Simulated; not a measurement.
## Run report: PtS2, phonon calculation

System: PtS2 (P-3m1, 3 atoms in the cell).
Method: DFT, r2SCAN, plane waves, PAW, no spin polarisation.

The structure derives from an entry of the Crystallography Open Database. Some settings of this run were made unusual or wrong on purpose. Figures and captions count atoms from 1; the log counts them from 0 in places.

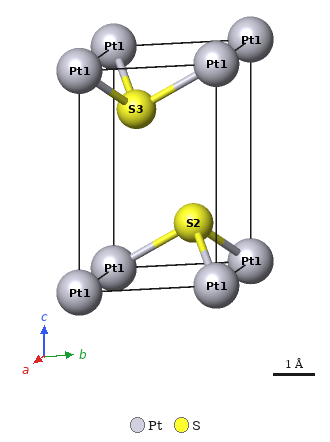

**Figure 1.** The structure as given in the input (ball-and-stick view of the cell of the calculation, seen slightly off an axis; atoms are numbered from 1 in the order of the input). Near neighbours in the crystal (not all of them lie inside the picture): Pt has 6 S at 2.39 Å; S has 3 Pt at 2.39 Å.

Input file
```yaml
crystal:
  lattice:
    - [3.54795398613, 0.0, 0.0]
    - [-1.77397699306, 3.07261828344, 0.0]
    - [0.0, 0.0, 5.60919018974]
  atoms:
    - { symbol: Pt, position: [0.0, 0.0, 0.0] }
    - { symbol: S, position: [0.333333333333, 0.666666666667, 0.21990612295] }
    - { symbol: S, position: [0.666666666667, 0.333333333333, 0.78009387705] }
kpoints:
  mp_grid: { grid: [1, 1, 1] }
scf:
  occupations: { method: fixed }
  max_iter: 80
hamiltonian:
  xc: r2scan
  pseudopotentials: { kind: paw }
phonons:
  method: dfpt
  dielectric: true
  rigid_motions: translations
```

Launched with:
```bash
dft run input.yaml --threads 2 --pin off --max-ram 6144MiB --backend cpu --events-out ev --progress --plain --runs-dir out
```

Output
```
Engine: dft, x86_64-unknown-linux-gnu
Pseudopotentials: kind: paw
Pseudopotential: Pt, paw, valence charge 18, recommended cutoff 500 eV (meta_gga), Pt.paw
Pseudopotential: S, paw, valence charge 6, recommended cutoff 500 eV (meta_gga), S.paw
Functional definition: r2SCAN
  parameter k0 = 0.174
  parameter k1 = 0.065
  parameter a1 = 4.9479
  exchange = r2scan_x(k0 = k0, k1 = k1, a1 = a1)
  correlation = r2scan_c
Crystal: 3 atoms, lattice volume = 61.149 Å³
Basis set: ecut = 500 eV, 1581 PW (Γ), exchange–correlation on 135×135×225 points (125 copies of the dense FFT grid, shifted against one another)
Bands: 19, of which v1, the nominal top of the filled ones, is band 15 counted from 1 (14 counted from 0)
Symmetry: 12 space group operations
k-points: 1
Non-local potential: Pt, projectors of the file, l = 0: 3, l = 1: 2, l = 2: 2, l = 3: 1
Non-local potential: S, projectors of the file, l = 0: 2, l = 1: 2, l = 2: 2
PAW form: soft (Blöchl's): semilocal exchange-correlation on the pseudo side does not see the compensation charge
PAW frozen core: Pt, regenerated for the run's functional (the file was generated under x = pbe(κ = 0.804, μ = 0.2195149727645171), c = pbe(β = 0.06672455060314922))
PAW frozen core: S, regenerated for the run's functional (the file was generated under x = pbe(κ = 0.804, μ = 0.2195149727645171), c = pbe(β = 0.06672455060314922))
PAW one-centre angular grid: Pt, 590 points (default); XC on 160 Gauss nodes
PAW one-centre angular grid: S, 302 points (default); XC on 160 Gauss nodes
Initial density: superposition of atomic densities (neutral atoms: chi_scale 0, normalization atom), corrected by the library's trained network
Initial wavefunctions: pseudopotential atomic-orbital guess
Functional: x = r2scan, c = r2scan; τ floored in thin density (d = 2e-4 eV/Å³)
SCF iter   1: F=—  HF=-14344.650817 eV  |F-HF|=—  |Δ(HF+E_count)|=         —  Δρ=5.32e-2  dr2=1.22e0  dr2_τ=2.10e-1  ethr=1.77e-3  ⟨swp⟩=5.0  Hψ=84  notcnv=0  defer=2
preconditioner: auto → Resta (q_TF=auto, 2.423 Å⁻¹)  ε∞=6.3  [insulator: Δε(μ)=3.004 eV  Ē_g=9.650 eV  n_scr=22 (ndim 8)  ℏωp=22.3 eV  f_vac=0.070  ε∞_Penn≈6.3]
SCF iter   2: F=—  HF=-14344.555394 eV  |F-HF|=—  |Δ(HF+E_count)|=   9.54e-2  Δρ=2.61e-2  dr2=3.01e-1  dr2_τ=1.58e-2  ethr=1.77e-3  ⟨swp⟩=2.0  Hψ=37  notcnv=0  defer=2
SCF iter   3: F=—  HF=-14344.516914 eV  |F-HF|=—  |Δ(HF+E_count)|=   3.85e-2  Δρ=7.75e-3  dr2=4.10e-2  dr2_τ=1.10e-2  ethr=1.00e-3  ⟨swp⟩=2.0  Hψ=25  notcnv=0  defer=2
SCF iter   4: F=—  HF=-14344.516872 eV  |F-HF|=—  |Δ(HF+E_count)|=   4.17e-5  Δρ=2.29e-3  dr2=3.31e-3  dr2_τ=1.48e-4  ethr=1.37e-4  ⟨swp⟩=2.0  Hψ=27  notcnv=0  defer=2
SCF iter   5: F=—  HF=-14344.518250 eV  |F-HF|=—  |Δ(HF+E_count)|=   1.38e-3  Δρ=3.65e-4  dr2=8.57e-5  dr2_τ=1.38e-5  ethr=1.10e-5  ⟨swp⟩=2.0  Hψ=39  notcnv=0  defer=2
SCF iter   6: F=—  HF=-14344.518328 eV  |F-HF|=—  |Δ(HF+E_count)|=   7.78e-5  Δρ=9.09e-5  dr2=8.59e-6  dr2_τ=1.24e-6  ethr=2.86e-7  ⟨swp⟩=2.0  Hψ=30  notcnv=0  defer=2
SCF iter   7: F=—  HF=-14344.518331 eV  |F-HF|=—  |Δ(HF+E_count)|=   2.75e-6  Δρ=2.07e-5  dr2=6.00e-7  dr2_τ=1.68e-8  ethr=2.86e-8  ⟨swp⟩=2.0  Hψ=23  notcnv=0
SCF iter   8: F=—  HF=-14344.518321 eV  |F-HF|=—  |Δ(HF+E_count)|=   9.50e-6  Δρ=5.61e-6  dr2=2.22e-8  dr2_τ=1.33e-9  ethr=2.00e-9  ⟨swp⟩=2.0  Hψ=26  notcnv=0
SCF iter   9: F=—  HF=-14344.518321 eV  |F-HF|=—  |Δ(HF+E_count)|=   1.79e-8  Δρ=1.24e-6  dr2=8.68e-10  dr2_τ=7.55e-11  ethr=7.39e-11  ⟨swp⟩=2.0  Hψ=29  notcnv=0
SCF iter  10: F=-14344.518321 eV  HF=-14344.518321 eV  |F-HF|=9.09e-12  |Δ(HF+E_count)|=  9.08e-10  Δρ=1.65e-7  dr2=1.60e-11  dr2_τ=2.46e-12  ethr=1.00e-12  ⟨swp⟩=8.0  Hψ=114  notcnv=0
SCF 1 converged in 10 iterations: F = -14344.518321 eV  dr2 = 1.60e-11
  greatest PAW one-centre occupation: 1.000 electrons in one spin orbital (limit 2), on the Pt atom at site 0 (counted from 0), in its partial waves of l = 0
NSCF: frozen V_eff on 1 k-points
NSCF: frozen V_eff on 1 k-points
NSCF: frozen V_eff on 1 k-points
NSCF: frozen V_eff on 1 k-points
NSCF: frozen V_eff on 1 k-points
NSCF: frozen V_eff on 1 k-points
NSCF: frozen V_eff on 1 k-points
NSCF: frozen V_eff on 1 k-points
NSCF: frozen V_eff on 1 k-points
DFPT response loops at Γ: preconditioner auto → Resta (q_TF=auto, 2.423 Å⁻¹)  ε∞=4.8 (no band partly filled); β = 1.00, the filter's whole step (`scf.mixing.beta` (0.50) is not read by the response loops at its default; to damp them type it under 1.00, their step now; it binds the ground state too); Broyden in place of MSR1
── the response to a field inside a basis, on 10×10×6 k-points: an SCF that follows is theirs, and a resumed run solves both again ──
Bands: 16, of which v1, the nominal top of the filled ones, is band 15 counted from 1 (14 counted from 0)
k-points: 165 of 600 (irreducible under 4 space group operations)
Initial density: handed on by an earlier stage of this run
Initial wavefunctions: pseudopotential atomic-orbital guess (no wavefunctions were taken with the density)
Eigensolver: Dense (165 Hₖ)
SCF iter   1: F=—  HF=-14350.077955 eV  |F-HF|=—  |Δ(HF+E_count)|=         —  Δρ=5.44e-2  dr2=1.45e0  dr2_τ=1.58e-1  ethr=1.00e-1
preconditioner: auto → Resta (q_TF=auto, 2.423 Å⁻¹)  ε∞=10.2  [insulator: Δε(μ)=0.983 eV  Ē_g=7.341 eV  n_scr=22 (ndim 8)  ℏωp=22.3 eV  f_vac=0.086  ε∞_Penn≈10.2]
SCF iter   2: F=—  HF=-14349.802793 eV  |F-HF|=—  |Δ(HF+E_count)|=   2.75e-1  Δρ=2.73e-2  dr2=3.18e-1  dr2_τ=2.66e-2  ethr=4.82e-3
SCF iter   3: F=—  HF=-14349.756206 eV  |F-HF|=—  |Δ(HF+E_count)|=   4.66e-2  Δρ=8.45e-3  dr2=4.70e-2  dr2_τ=1.27e-2  ethr=1.06e-3
SCF iter   4: F=—  HF=-14349.755661 eV  |F-HF|=—  |Δ(HF+E_count)|=   5.45e-4  Δρ=2.40e-3  dr2=3.28e-3  dr2_τ=1.01e-4  ethr=1.57e-4
SCF iter   5: F=—  HF=-14349.756958 eV  |F-HF|=—  |Δ(HF+E_count)|=   1.30e-3  Δρ=4.15e-4  dr2=7.18e-5  dr2_τ=4.09e-6  ethr=1.09e-5
SCF iter   6: F=—  HF=-14349.757010 eV  |F-HF|=—  |Δ(HF+E_count)|=   5.18e-5  Δρ=8.15e-5  dr2=4.59e-6  dr2_τ=2.73e-7  ethr=2.39e-7
SCF iter   7: F=—  HF=-14349.757012 eV  |F-HF|=—  |Δ(HF+E_count)|=   2.78e-6  Δρ=2.05e-5  dr2=5.85e-7  dr2_τ=1.02e-8  ethr=1.53e-8
SCF iter   8: F=-14349.757013 eV  HF=-14349.757013 eV  |F-HF|=5.14e-9  |Δ(HF+E_count)|=   1.19e-7  Δρ=6.34e-6  dr2=6.03e-8  dr2_τ=1.77e-9  ethr=1.95e-9
SCF 1 converged in 8 iterations: F = -14349.757013 eV  dr2 = 6.03e-8
DFPT response loops at Γ: preconditioner auto → Resta (q_TF=auto, 2.423 Å⁻¹)  ε∞=6.7 (no band partly filled); β = 1.00, the filter's whole step (`scf.mixing.beta` (0.50) is not read by the response loops at its default; to damp them type it under 1.00, their step now; it binds the ground state too); Broyden in place of MSR1
WARN: field response: inside a basis, on 10×10×6 points, no mesh in reach settles it: take ε∞, Z* and everything formed from them with what they may err, as stated (eps_inf_uncertainty, zstar_uncertainty_e), and compare with field_mesh: kpoints on a denser kpoints.mp_grid
SCF converged after 10 iterations
Free energy (F): -14344.518321 eV
Harris-Foulkes:  -14344.518321 eV  (|F-HF|=9.09e-12)
Internal energy: -14344.518321 eV  (E = F + TS)
E sigma→0 (E₀):  -14344.518321 eV
Fermi energy:    8.993598 eV
--- Per-component energies (eV) ---
  E_band       = -382.662875
  E_kinetic    = 864.480765
  E_local      = -3524.288076  (includes V_loc(G=0)·N_el)
  E_nonlocal   = 252.936391
  E_hartree    = 1414.182789
  E_xc         = -435.490189
  E_vxc        = -529.286626  (∫ρ·V_xc dr)
  E_paw        = -10697.198636  (= ΣΔE_a)
  E_vpaw       = -305.538169  (= ΣTr[D̂ρ^β])
  E_aug_tail   = 0.000160  (compensation charges beyond the density's cutoff)
  E_vtau       = 30.667020  (kinetic-family band-sum trace: ∫τ·v_τ [+ j·A + Jᵃ·Aᵃ] dr)
  E_ewald      = -2218.690498
  E_core_change = -0.451028  (= ΣΔE_core)
  E_smearing   = -0.000000  (= −TS)
  E_closure    = 0.000000  (closes the sum)
  Σ components = -14344.518321   (vs F -14344.518321, Δ=0.00e0)
--- Band table (eV) ---
  k-point 0: bands = ["-92.8078", "-46.5904", "-46.5904", "-45.8402", "-6.1020", "-3.4812", "2.3810", "2.3810", "2.4848", "4.9889", "4.9889", "7.1591", "8.3516", "8.3516", "8.9936", "11.6209", "11.6209", "14.8211", "15.0531"]
--- Phonons (Γ-DFPT): 4 representative perturbations + reference, on 1 of 1 k-point (Σ response iterations 28) ---
  k mesh reduced under 1 symmetry operation, with k and −k counted as one. Each operation leaves every solved perturbation unchanged. A smaller set is not considered because the functional reads the kinetic-energy density
  ASR residual: 3.394e-4 → 0.000e0 eV/Å²; symmetrization residual: 6.544e-5 eV/Å²
  ASR residual per site (eV/Å²): 2.01e-4 3.39e-4 3.39e-4
  Γ frequencies (cm⁻¹): 0.00 0.00 0.00 229.87 229.87 398.61 424.58 424.58 425.40
  ε∞ (high-frequency dielectric tensor):
       14.051737    -0.000000    -0.000000
       -0.000000    14.051737     0.000000
       -0.000000     0.000000     6.006489
  ε⁰ (static dielectric tensor: ions relaxed, cell fixed):
       14.838661    -0.000000    -0.000000
       -0.000000    14.838661     0.000000
       -0.000000     0.000000     6.006569
  ε⁰ − ε∞ (ionic part):
        0.786924     0.000000    -0.000000
        0.000000     0.786924     0.000000
       -0.000000     0.000000     0.000080
  softest optical mode at Γ: 229.87 cm⁻¹; the repairs (sum rule, projections) moved no ω² at Γ by more than (2.81 cm⁻¹)²
  Born effective charges Z* (e; rows j = field, columns β = displacement):
    site 0:
         2.91672   -0.00000   -0.00000
        -0.00000    2.91672    0.00000
        -0.00000    0.00000   -0.02944
    site 1:
        -1.45836    0.00000    0.00000
         0.00000   -1.45836   -0.00000
         0.00000   -0.00000    0.01472
    site 2:
        -1.45836    0.00000    0.00000
         0.00000   -1.45836   -0.00000
         0.00000   -0.00000    0.01472
  Z* charge neutrality: 1.009e-3 e pre-enforcement
  solved inside a basis spanned on kpoints, on 10×10×6 k-points, which do not settle them: ε∞ is read to err by 6.6e-1, Z* by 1.5e-1 e (field_mesh: kpoints solves on kpoints); Z* is corrected for what the basis lacks
  optical modes at Γ without the LO–TO term, one row a degenerate level:
      ω (cm⁻¹)  modes    IR ((D/Å)²/amu)
        229.87      2             0.0000
        398.61      1             0.0000
        424.58      2             8.1341
        425.40      1             0.0004
  optical modes at Γ + LO–TO along q̂ = [1.0000, 0.0000, 0.0000]:
      ω (cm⁻¹)  modes    IR ((D/Å)²/amu)
        229.87      2             0.0000
        398.61      1             0.0000
        424.58      1             4.0670
        425.40      1             0.0004
        436.31      1             4.0670
  optical modes at Γ + LO–TO along q̂ = [0.0000, 1.0000, 0.0000]:
      ω (cm⁻¹)  modes    IR ((D/Å)²/amu)
        229.87      2             0.0000
        398.61      1             0.0000
        424.58      1             4.0670
        425.40      1             0.0004
        436.31      1             4.0670
  optical modes at Γ + LO–TO along q̂ = [0.0000, 0.0000, 1.0000]:
      ω (cm⁻¹)  modes    IR ((D/Å)²/amu)
        229.87      2             0.0000
        398.61      1             0.0000
        424.58      2             8.1341
        425.40      1             0.0004
```

Outcome

| quantity | value |
| --- | --- |
| outcome | converged |
| space group (tolerance 0.01 Å) | P-3m1 (164) |
| electrons treated | 30 |
| free energy | −14344.5183 eV |
| Fermi energy | 8.994 eV |
| gap on the k-point mesh | 2.63 eV |
| hardware | 2 threads of AMD EPYC (Zen 4), 16 GiB of memory available, shared host |
| wall time | 89 s (CPU time 2.9 min) |
| peak memory | 1.8 GiB |

Diagnosis

A setting was made wrong on purpose: one k-point for a small cell (`kpoints.mp_grid.grid`). One point cannot sample the zone of a small cell. The run converged all the same; its numbers are those of the faulty input and shouldn't be used. Warnings of the run: the k-point mesh is coarse for the field response.
